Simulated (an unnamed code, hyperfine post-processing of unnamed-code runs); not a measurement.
# Li2NiPO4F: isotropic lines and sites in a paramagnetic 7Li spectrum

Calculated values: DFT, PBEsol+U, plane-wave PAW, default files (PAW set soft_2), collinear spin, scalar-relativistic (unnamed code), contact and point-dipole shifts scaled to 320 K with Θ = 0 K (a pure Curie law); spin-only moments, above the ordering temperature.

```cif
data_structure
_symmetry_space_group_name_H-M 'P 1'
_symmetry_Int_Tables_number 1
_cell_length_a 5.3080
_cell_length_b 5.3436
_cell_length_c 7.3796
_cell_angle_alpha 107.090
_cell_angle_beta 108.191
_cell_angle_gamma 94.689
_cell_volume 186.57
loop_
_atom_site_label
_atom_site_type_symbol
_atom_site_fract_x
_atom_site_fract_y
_atom_site_fract_z
_atom_site_occupancy
Ni1 Ni 0.00037 0.99875 0.51122 1
Ni2 Ni 0.00309 0.99929 0.01652 1
P3 P 0.35057 0.64481 0.77024 1
P4 P 0.65631 0.36070 0.26416 1
F5 F 0.13293 0.88871 0.27036 1
F6 F 0.85865 0.11812 0.75895 1
O7 O 0.65179 0.71591 0.90727 1
O8 O 0.70312 0.65798 0.39380 1
O9 O 0.36234 0.27305 0.10580 1
O10 O 0.84374 0.31266 0.13711 1
O11 O 0.14694 0.67687 0.88482 1
O12 O 0.30672 0.34393 0.64610 1
O13 O 0.70622 0.19729 0.41050 1
O14 O 0.30647 0.83525 0.64387 1
Li15 Li 0.78546 0.45454 0.69341 1
Li16 Li 0.48506 0.92307 0.46119 1
Li17 Li 0.50873 0.19438 0.86380 1
Li18 Li 0.11937 0.53633 0.10227 1
```

7Li MAS at 7.05 T (116.7 MHz), 30 kHz, 320 K; contact and dipolar shift alone, no orbital or quadrupolar part; lines under 1.5 % of the strongest are left out. NMR lines, with heights relative to the strongest:

```csv
position (ppm),intensity
-785.9,1.9
-772.2,3.1
-544.6,3.5
-533.6,2.7
-528.7,12
-515.1,18
-287.4,39
-276.4,35
-271.6,58
-257.9,58
-30.3,92
-19.3,100
-14.4,46
-0.8,34
226.9,22
237.9,20
242.7,22
256.4,19
484.0,10
495.0,9.2
499.9,21
513.5,24
757.0,5.5
770.7,8.4
1014.2,1.5
1027.8,2.8
```

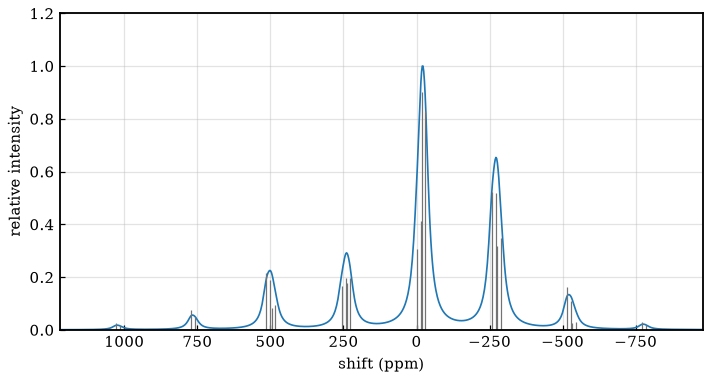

The NMR spectrum, broadened with Lorentzians of width 32 ppm; bars mark the lines.

Q: Find the isotropic shifts among the lines and assign them to the Li sites.

Sidebands are spaced by 257 ppm (the spinning rate over the resonance of 116.7 MHz). An isotropic line need not be the tallest: it is the area-weighted centre of its own family of sidebands, and the one that stays put when the rate is changed. Isotropic shifts: -19 ppm for atom 15 (4 Ni through links of 89 to 96° (4) and 137 to 139° (2)), reduced anisotropy 481 ppm; -1 ppm for atom 16 (4 Ni through links of 72° (1), 81 to 88° (4) and 130 to 132° (2)), reduced anisotropy 899 ppm; -30 ppm for atom 17 (4 Ni through links of 84 to 93° (4), 109° (1) and 148° (1)), reduced anisotropy 514 ppm; -14 ppm for atom 18 (3 Ni through links of 84 to 90° (4) and 128° (1)), reduced anisotropy 779 ppm. The families' total areas stand as 1:1:1:1; where areas are equal the match rests on the calculation.

The run (unnamed code, SCF and fields at the nuclei, PBEsol+U, spin-polarised, Li2NiPO4F, 18 atoms, k-mesh 5×5×4, cutoff 420 eV) took 65 s on 4 threads of Intel Xeon Platinum 8488C (Sapphire Rapids), shared host.

[Logs are printed without paths, hosts, clocks, repeated set-up lines and the standing remarks that a program may print on its own settings, such as how far it seeks lower states.]

[Hosts, paths, dates, database ids (printed as entryN), source tags and the programs' standing remarks are cut or masked in the printed files.]
